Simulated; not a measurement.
# SiH3Cl (triplet): one geometry, many settings

What do other methods and options give for SiH3Cl (triplet) at this geometry, and how long do they take?

Program: an electronic-structure code, Gaussian basis. Level of theory: the settings change from run to run. These are calculated values, not measurements.

16 further runs of the same task are left out: 3 for a known fault of the program, 7 that didn't finish, 6 set aside as unsound or not needed.

## (1) What is computed

The geometry is a PBE0/def2-TZVP stationary point (not a proven minimum) of the parent state, kept for this charge and spin.

5 atoms, charge 0, spin multiplicity 3.

Atoms are counted from 1 here; the program's logs count them from 0.

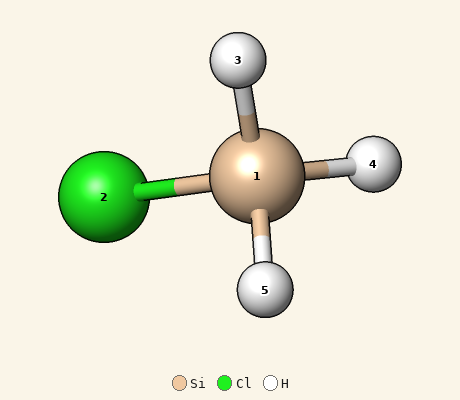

The geometry (silicon light orange, chlorine green, hydrogen white); atoms are numbered from 1 in the order of the file.

## (2) CASSCF(2,7)/def2-SVP

File in.yaml:

```yaml
crystal:
  periodic: [false, false, false]
  atoms:
    - {symbol: Si, position_ang: [-1.072479, -0.007685, 0.003080]}
    - {symbol: Cl, position_ang: [0.981221, 0.007031, -0.002818]}
    - {symbol: H, position_ang: [-1.553167, 1.392849, 0.006592]}
    - {symbol: H, position_ang: [-1.534582, -0.714857, 1.219196]}
    - {symbol: H, position_ang: [-1.541592, -0.711165, -1.212494]}
basis:
  gaussian: {orbitals: def2-SVP}
magnetization: {spin_polarized: false, initial_magnetization: 2}
correlation: {active_space: {window: {electrons: 2, orbitals: 7}}}
scf: {lower_state_search: off}
```

Started as:

```bash
dft run in.yaml --threads 1 --pin off --events-out ev --progress --plain --max-ram 2393MiB
```

Log:

```text
Functional definition: HF
  name "HF"
  cite "Fock, Z. Phys. 61, 126 (1930) doi:10.1007/BF01340294"
  parent pbe
  exchange = exact_x
  correlation = 0
these checks for a lower state are left out or cut short: stability, starts, cluster_reference, orbital_swaps, neighbouring_geometries, increment
477 factors; integrals over basis functions are off by at most 1.2e-3 eV
mean field evaluation 1: about -20398.8820 eV, gradient 9.5e0 eV
mean field evaluation 2: about -20398.8836 eV, gradient 9.5e0 eV
mean field evaluation 4: about -20399.5898 eV, gradient 1.6e0 eV
mean field evaluation 8: about -20399.9109 eV, gradient 6.4e-1 eV
mean field -20399.94141001 eV, -749.6840192408 hartree, gradient 2.1e-6 eV, S^2 2.000000; 0 other end points of the search recorded, 0 dependent functions left out
reference -20399.94141001 eV, -749.6840192408 hartree; 18, 16 occupied and 33, 35 virtual orbitals, 477 factors
state -20399.99247896 eV, -749.6858959901 hartree
Total energy: -20399.99247896 eV, -749.6858959901 hartree
Checks for a lower state left out: stability, starts, cluster_reference, orbital_swaps, neighbouring_geometries, increment
```

Wall time 3.2 s (1 thread of Arm Neoverse V1, shared host).

From the report: 49 determinants; active occupations 1.00, 1.00, 0.00, 0.00, 0.00, 0.00, 0.00.

## (3) CASCI(10,6)/6-31G

in.yaml, as its differences from that of step 2:

```diff
@@ -9,5 +9,4 @@
 basis:
-  gaussian: {orbitals: def2-SVP}
+  gaussian: {orbitals: 6-31G}
 magnetization: {spin_polarized: false, initial_magnetization: 2}
-correlation: {active_space: {window: {electrons: 2, orbitals: 7}}}
-scf: {lower_state_search: off}
+correlation: {active_space: {window: {electrons: 10, orbitals: 6}, fixed_orbitals: true}}
```

Launched as before.

Log, cut to the lines that bear on the results:

```text
Functional definition: HF
  name "HF"
  cite "Fock, Z. Phys. 61, 126 (1930) doi:10.1007/BF01340294"
  parent pbe
[...]
376 factors; integrals over basis functions are off by at most 1.8e-4 eV
[...]
mean field -20403.94762542 eV, -749.8312449416 hartree, gradient 2.4e-10 eV, S^2 2.000000; 16 other end points of the search recorded, 0 dependent functions left out
reference -20403.94762542 eV, -749.8312449416 hartree; 18, 16 occupied and 14, 16 virtual orbitals, 376 factors
state -20403.97596140 eV, -749.8322862698 hartree
Total energy: -20403.97596140 eV, -749.8322862698 hartree
```

It took 2.3 s on 1 thread of Arm Neoverse V1, shared host.

From the report: 36 determinants; active occupations 2.00, 2.00, 2.00, 2.00, 1.00, 1.00.

## (4) NEVPT2(4,4)/cc-pVDZ

in.yaml, as its differences from that of step 3:

```diff
@@ -9,4 +9,5 @@
 basis:
-  gaussian: {orbitals: 6-31G}
+  gaussian: {orbitals: cc-pVDZ}
 magnetization: {spin_polarized: false, initial_magnetization: 2}
-correlation: {active_space: {window: {electrons: 10, orbitals: 6}, fixed_orbitals: true}}
+correlation: {method: sc_nevpt2, electrons: outside_noble_gas, active_space: {window: {electrons: 4, orbitals: 4}, states: [{multiplicity: 3, weights: [0.5, 0.5, 1]}]}}
+scf: {lower_state_search: off}
```

Same command.

Log, cut to the lines that bear on the results:

```text
Functional definition: HF
  name "HF"
  cite "Fock, Z. Phys. 61, 126 (1930) doi:10.1007/BF01340294"
  parent pbe
[...]
986 factors; integrals over basis functions are off by at most 2.0e-7 eV
[...]
mean field -20406.60364297 eV, -749.9288517866 hartree, gradient 2.1e-6 eV, S^2 2.000000; 0 other end points of the search recorded, 0 dependent functions left out
reference -20406.60364297 eV, -749.9288517866 hartree; 18, 16 occupied and 33, 35 virtual orbitals, 986 factors
state -20406.56001444 eV, -749.9272484675 hartree
state -20406.54347247 eV, -749.9266405612 hartree
state -20404.89605421 eV, -749.8660990570 hartree
state -20406.56001444 eV, -749.9272484675 hartree; corrected -20413.16941651 eV, -750.1701395135 hartree
state -20406.54347247 eV, -749.9266405612 hartree; corrected -20413.12614224 eV, -750.1685492134 hartree
state -20404.89605421 eV, -749.8660990570 hartree; corrected -20411.32881115 eV, -750.1024985142 hartree
Total energy: -20412.23829526 eV, -750.1359214388 hartree
Checks for a lower state left out: stability, starts, cluster_reference, orbital_swaps, neighbouring_geometries, increment
```

Wall time 3.5 s (1 thread of Arm Neoverse V1, shared host).

From the report: 36 determinants; active occupations (of the averaged states) 1.75, 1.25, 0.50, 0.50.

## (5) MRCISD+Q(relaxed)(4,8)/6-31G

File in.yaml:

```yaml
crystal:
  periodic: [false, false, false]
  atoms:
    - {symbol: Si, position_ang: [-1.072479, -0.007685, 0.003080]}
    - {symbol: Cl, position_ang: [0.981221, 0.007031, -0.002818]}
    - {symbol: H, position_ang: [-1.553167, 1.392849, 0.006592]}
    - {symbol: H, position_ang: [-1.534582, -0.714857, 1.219196]}
    - {symbol: H, position_ang: [-1.541592, -0.711165, -1.212494]}
basis:
  gaussian: {orbitals: 6-31G}
magnetization: {spin_polarized: false, initial_magnetization: 2}
correlation: {method: fic_mrcisd_q_relaxed, electrons: outside_noble_gas, active_space: {window: {electrons: 4, orbitals: 8}, states: [{multiplicity: 3, weights: [0.5, 1, 1, 0.5]}], root: 0}}
accuracy: high
```

Same command.

Log:

```text
Functional definition: HF
  name "HF"
  cite "Fock, Z. Phys. 61, 126 (1930) doi:10.1007/BF01340294"
  parent pbe
  exchange = exact_x
  correlation = 0
721 factors; integrals over basis functions are off by at most 3.7e-9 eV
mean field evaluation 1: about -20402.5112 eV, gradient 9.5e0 eV
mean field evaluation 2: about -20402.5210 eV, gradient 9.6e0 eV
mean field evaluation 4: about -20403.5375 eV, gradient 2.4e0 eV
mean field evaluation 8: about -20403.9438 eV, gradient 2.7e-1 eV
mean field evaluation 16: about -20403.9479 eV, gradient 3.3e-7 eV
mean field evaluation 32: about -20403.9480 eV, gradient 1.0e-3 eV
mean field evaluation 64: about -20403.9480 eV, gradient 9.0e-9 eV
mean field evaluation 96: about -20403.9476 eV, gradient 1.2e-1 eV
mean field evaluation 128: about -20401.2639 eV, gradient 3.1e-5 eV
mean field evaluation 160: about -20403.9473 eV, gradient 4.0e-1 eV
mean field evaluation 192: about -20403.9480 eV, gradient 4.1e-5 eV
mean field evaluation 224: about -20403.9479 eV, gradient 9.2e-3 eV
mean field evaluation 256: about -20403.9480 eV, gradient 3.0e-3 eV
mean field evaluation 288: about -20403.9480 eV, gradient 1.7e-5 eV
mean field -20403.94796099 eV, -749.8312572738 hartree, gradient 1.5e-8 eV, S^2 2.000000; 17 other end points of the search recorded, 0 dependent functions left out
reference -20403.94796099 eV, -749.8312572738 hartree; 18, 16 occupied and 14, 16 virtual orbitals, 721 factors
state -20404.13426258 eV, -749.8381037307 hartree
state -20404.13352718 eV, -749.8380767056 hartree
state -20401.45865696 eV, -749.7397770380 hartree
state -20401.29388294 eV, -749.7337217043 hartree
contracted CI cycle   1: correlation 0.00000000 eV, 0.0000000000 hartree, residual 1.15e1 eV
contracted CI cycle   2: correlation -2.66071448 eV, -0.0977794537 hartree, residual 2.39e0 eV
contracted CI cycle   3: correlation -2.80129592 eV, -0.1029457261 hartree, residual 8.54e-1 eV
contracted CI cycle   4: correlation -2.82184776 eV, -0.1037009926 hartree, residual 3.91e-1 eV
contracted CI cycle   5: correlation -2.82715976 eV, -0.1038962047 hartree, residual 2.30e-1 eV
contracted CI cycle   6: correlation -2.82888213 eV, -0.1039595009 hartree, residual 1.03e-1 eV
contracted CI cycle   7: correlation -2.82914597 eV, -0.1039691968 hartree, residual 3.42e-2 eV
contracted CI cycle   8: correlation -2.82917464 eV, -0.1039702503 hartree, residual 1.17e-2 eV
contracted CI cycle   9: correlation -2.82917861 eV, -0.1039703964 hartree, residual 4.81e-3 eV
contracted CI cycle  10: correlation -2.82917959 eV, -0.1039704323 hartree, residual 2.58e-3 eV
contracted CI cycle  11: correlation -2.82917982 eV, -0.1039704409 hartree, residual 1.13e-3 eV
contracted CI cycle  12: correlation -2.82917986 eV, -0.1039704420 hartree, residual 4.07e-4 eV
contracted CI cycle  13: correlation -2.82917986 eV, -0.1039704422 hartree, residual 1.36e-4 eV
contracted CI cycle  14: correlation -2.82917986 eV, -0.1039704422 hartree, residual 4.38e-5 eV
contracted CI cycle  15: correlation -2.82917986 eV, -0.1039704422 hartree, residual 1.35e-5 eV
contracted CI cycle  16: correlation -2.82917986 eV, -0.1039704422 hartree, residual 4.89e-6 eV
contracted CI cycle  17: correlation -2.82917986 eV, -0.1039704422 hartree, residual 2.37e-6 eV
state -20404.13426258 eV, -749.8381037307 hartree; corrected -20407.20260421 eV, -749.9508632059 hartree
contracted CI cycle   1: correlation 0.00000000 eV, 0.0000000000 hartree, residual 1.15e1 eV
contracted CI cycle   2: correlation -2.66373960 eV, -0.0978906247 hartree, residual 2.39e0 eV
contracted CI cycle   3: correlation -2.80426880 eV, -0.1030549776 hartree, residual 8.51e-1 eV
contracted CI cycle   4: correlation -2.82459450 eV, -0.1038019331 hartree, residual 3.87e-1 eV
contracted CI cycle   5: correlation -2.82979122 eV, -0.1039929094 hartree, residual 2.27e-1 eV
contracted CI cycle   6: correlation -2.83148209 eV, -0.1040550477 hartree, residual 1.03e-1 eV
contracted CI cycle   7: correlation -2.83174318 eV, -0.1040646425 hartree, residual 3.40e-2 eV
contracted CI cycle   8: correlation -2.83177149 eV, -0.1040656829 hartree, residual 1.16e-2 eV
contracted CI cycle   9: correlation -2.83177530 eV, -0.1040658229 hartree, residual 4.63e-3 eV
contracted CI cycle  10: correlation -2.83177619 eV, -0.1040658556 hartree, residual 2.43e-3 eV
contracted CI cycle  11: correlation -2.83177640 eV, -0.1040658633 hartree, residual 1.08e-3 eV
contracted CI cycle  12: correlation -2.83177643 eV, -0.1040658644 hartree, residual 3.95e-4 eV
contracted CI cycle  13: correlation -2.83177643 eV, -0.1040658645 hartree, residual 1.33e-4 eV
contracted CI cycle  14: correlation -2.83177643 eV, -0.1040658645 hartree, residual 4.20e-5 eV
contracted CI cycle  15: correlation -2.83177643 eV, -0.1040658645 hartree, residual 1.25e-5 eV
contracted CI cycle  16: correlation -2.83177643 eV, -0.1040658645 hartree, residual 3.93e-6 eV
contracted CI cycle  17: correlation -2.83177643 eV, -0.1040658645 hartree, residual 1.42e-6 eV
state -20404.13352718 eV, -749.8380767056 hartree; corrected -20407.20293577 eV, -749.9508753907 hartree
contracted CI cycle   1: correlation 0.00000000 eV, 0.0000000000 hartree, residual 1.16e1 eV
contracted CI cycle   2: correlation -2.78097247 eV, -0.1021988534 hartree, residual 2.55e0 eV
contracted CI cycle   3: correlation -2.99193616 eV, -0.1099516260 hartree, residual 1.22e0 eV
contracted CI cycle   4: correlation -3.06427804 eV, -0.1126101409 hartree, residual 9.65e-1 eV
contracted CI cycle   5: correlation -3.10253807 eV, -0.1140161710 hartree, residual 5.64e-1 eV
contracted CI cycle   6: correlation -3.11039642 eV, -0.1143049600 hartree, residual 1.74e-1 eV
contracted CI cycle   7: correlation -3.11118880 eV, -0.1143340797 hartree, residual 7.17e-2 eV
contracted CI cycle   8: correlation -3.11137339 eV, -0.1143408630 hartree, residual 4.23e-2 eV
contracted CI cycle   9: correlation -3.11166488 eV, -0.1143515753 hartree, residual 1.23e-1 eV
contracted CI cycle  10: correlation -3.11067024 eV, -0.1143150229 hartree, residual 1.45e-1 eV
contracted CI cycle  11: correlation -3.11111084 eV, -0.1143312147 hartree, residual 4.80e-2 eV
contracted CI cycle  12: correlation -3.11120823 eV, -0.1143347936 hartree, residual 3.00e-2 eV
contracted CI cycle  13: correlation -3.11125891 eV, -0.1143366560 hartree, residual 2.03e-2 eV
contracted CI cycle  14: correlation -3.11127379 eV, -0.1143372030 hartree, residual 1.06e-2 eV
contracted CI cycle  15: correlation -3.11127794 eV, -0.1143373552 hartree, residual 6.18e-3 eV
contracted CI cycle  16: correlation -3.11127945 eV, -0.1143374107 hartree, residual 3.42e-3 eV
contracted CI cycle  17: correlation -3.11127985 eV, -0.1143374255 hartree, residual 1.56e-3 eV
contracted CI cycle  18: correlation -3.11127992 eV, -0.1143374282 hartree, residual 6.42e-4 eV
contracted CI cycle  19: correlation -3.11127996 eV, -0.1143374298 hartree, residual 1.22e-3 eV
contracted CI cycle  20: correlation -3.11127964 eV, -0.1143374179 hartree, residual 4.80e-3 eV
contracted CI cycle  21: correlation -3.11127987 eV, -0.1143374263 hartree, residual 6.45e-4 eV
contracted CI cycle  22: correlation -3.11127988 eV, -0.1143374267 hartree, residual 2.61e-4 eV
contracted CI cycle  23: correlation -3.11127988 eV, -0.1143374268 hartree, residual 1.26e-4 eV
contracted CI cycle  24: correlation -3.11127988 eV, -0.1143374268 hartree, residual 6.43e-5 eV
contracted CI cycle  25: correlation -3.11127988 eV, -0.1143374268 hartree, residual 3.51e-5 eV
contracted CI cycle  26: correlation -3.11127988 eV, -0.1143374268 hartree, residual 1.92e-5 eV
contracted CI cycle  27: correlation -3.11127988 eV, -0.1143374268 hartree, residual 1.58e-5 eV
contracted CI cycle  28: correlation -3.11127988 eV, -0.1143374268 hartree, residual 1.14e-5 eV
contracted CI cycle  29: correlation -3.11127988 eV, -0.1143374268 hartree, residual 2.85e-5 eV
contracted CI cycle  30: correlation -3.11127988 eV, -0.1143374268 hartree, residual 3.48e-5 eV
contracted CI cycle  31: correlation -3.11127988 eV, -0.1143374268 hartree, residual 1.09e-5 eV
contracted CI cycle  32: correlation -3.11127988 eV, -0.1143374268 hartree, residual 6.06e-6 eV
contracted CI cycle  33: correlation -3.11127988 eV, -0.1143374268 hartree, residual 3.02e-6 eV
state -20401.45865696 eV, -749.7397770380 hartree; corrected -20405.17919157 eV, -749.8765041628 hartree
contracted CI cycle   1: correlation -0.00000000 eV, -0.0000000000 hartree, residual 1.16e1 eV
contracted CI cycle   2: correlation -2.73205116 eV, -0.1004010283 hartree, residual 2.53e0 eV
contracted CI cycle   3: correlation -2.93007576 eV, -0.1076782980 hartree, residual 1.16e0 eV
contracted CI cycle   4: correlation -2.99379217 eV, -0.1100198328 hartree, residual 8.99e-1 eV
contracted CI cycle   5: correlation -3.03453274 eV, -0.1115170212 hartree, residual 7.89e-1 eV
contracted CI cycle   6: correlation -3.06863436 eV, -0.1127702328 hartree, residual 6.78e-1 eV
contracted CI cycle   7: correlation -3.00706542 eV, -0.1105076159 hartree, residual 1.29e0 eV
contracted CI cycle   8: correlation -3.03078234 eV, -0.1113791967 hartree, residual 2.86e-1 eV
contracted CI cycle   9: correlation -3.03355434 eV, -0.1114810656 hartree, residual 1.37e-1 eV
contracted CI cycle  10: correlation -3.03437859 eV, -0.1115113566 hartree, residual 8.64e-2 eV
contracted CI cycle  11: correlation -3.03497563 eV, -0.1115332972 hartree, residual 1.39e-1 eV
contracted CI cycle  12: correlation -3.03224125 eV, -0.1114328105 hartree, residual 3.76e-1 eV
contracted CI cycle  13: correlation -3.03439058 eV, -0.1115117971 hartree, residual 8.05e-2 eV
contracted CI cycle  14: correlation -3.03456712 eV, -0.1115182847 hartree, residual 3.13e-2 eV
contracted CI cycle  15: correlation -3.03460103 eV, -0.1115195310 hartree, residual 1.47e-2 eV
contracted CI cycle  16: correlation -3.03460779 eV, -0.1115197794 hartree, residual 6.26e-3 eV
contracted CI cycle  17: correlation -3.03466732 eV, -0.1115219670 hartree, residual 1.48e-1 eV
contracted CI cycle  18: correlation -3.03460208 eV, -0.1115195694 hartree, residual 6.90e-3 eV
contracted CI cycle  19: correlation -3.03460352 eV, -0.1115196226 hartree, residual 2.89e-3 eV
contracted CI cycle  20: correlation -3.03460380 eV, -0.1115196327 hartree, residual 1.42e-3 eV
contracted CI cycle  21: correlation -3.03460392 eV, -0.1115196373 hartree, residual 1.50e-3 eV
contracted CI cycle  22: correlation -3.03460431 eV, -0.1115196514 hartree, residual 4.50e-3 eV
contracted CI cycle  23: correlation -3.03460382 eV, -0.1115196336 hartree, residual 1.66e-3 eV
contracted CI cycle  24: correlation -3.03460389 eV, -0.1115196359 hartree, residual 5.92e-4 eV
contracted CI cycle  25: correlation -3.03460390 eV, -0.1115196364 hartree, residual 3.09e-4 eV
contracted CI cycle  26: correlation -3.03460390 eV, -0.1115196365 hartree, residual 1.57e-4 eV
contracted CI cycle  27: correlation -3.03460390 eV, -0.1115196366 hartree, residual 3.23e-4 eV
contracted CI cycle  28: correlation -3.03460390 eV, -0.1115196364 hartree, residual 2.97e-4 eV
contracted CI cycle  29: correlation -3.03460390 eV, -0.1115196365 hartree, residual 1.29e-4 eV
contracted CI cycle  30: correlation -3.03460390 eV, -0.1115196365 hartree, residual 6.20e-5 eV
contracted CI cycle  31: correlation -3.03460390 eV, -0.1115196365 hartree, residual 3.68e-5 eV
contracted CI cycle  32: correlation -3.03460390 eV, -0.1115196365 hartree, residual 2.00e-5 eV
contracted CI cycle  33: correlation -3.03460390 eV, -0.1115196365 hartree, residual 9.14e-4 eV
contracted CI cycle  34: correlation -3.03460390 eV, -0.1115196365 hartree, residual 1.96e-5 eV
contracted CI cycle  35: correlation -3.03460390 eV, -0.1115196365 hartree, residual 9.01e-6 eV
contracted CI cycle  36: correlation -3.03460390 eV, -0.1115196365 hartree, residual 3.48e-6 eV
contracted CI cycle  37: correlation -3.03460390 eV, -0.1115196365 hartree, residual 2.77e-6 eV
contracted CI cycle  38: correlation -3.03460390 eV, -0.1115196365 hartree, residual 1.28e-4 eV
contracted CI cycle  39: correlation -3.03460390 eV, -0.1115196365 hartree, residual 2.45e-6 eV
contracted CI cycle  40: correlation -3.03460390 eV, -0.1115196365 hartree, residual 9.19e-7 eV
contracted CI cycle  41: correlation -3.03460390 eV, -0.1115196365 hartree, residual 6.19e-7 eV
contracted CI cycle  42: correlation -3.03460390 eV, -0.1115196365 hartree, residual 3.55e-7 eV
contracted CI cycle  43: correlation -3.03460390 eV, -0.1115196365 hartree, residual 9.18e-7 eV
contracted CI cycle  44: correlation -3.03460390 eV, -0.1115196365 hartree, residual 5.70e-7 eV
contracted CI cycle  45: correlation -3.03460390 eV, -0.1115196365 hartree, residual 2.35e-7 eV
contracted CI cycle  46: correlation -3.03460390 eV, -0.1115196365 hartree, residual 8.95e-8 eV
state -20401.29388294 eV, -749.7337217043 hartree; corrected -20404.86230739 eV, -749.8648588842 hartree
an earlier search ended where averaged states of different weights were degenerate, so these states were given the mean of their weights and the orbitals were optimised with it; in the result, neighbours among these states lie up to 7.4e-4 eV apart
Total energy: -20407.20260421 eV, -749.9508632059 hartree
```

Wall time 27 s (1 thread of Arm Neoverse V1, shared host).

From the report: 394 determinants; active occupations (of the averaged states) 1.52, 1.48, 0.50, 0.26, 0.24, 0.00, 0.00, 0.00.

(Part 1 of 2 ends here.)
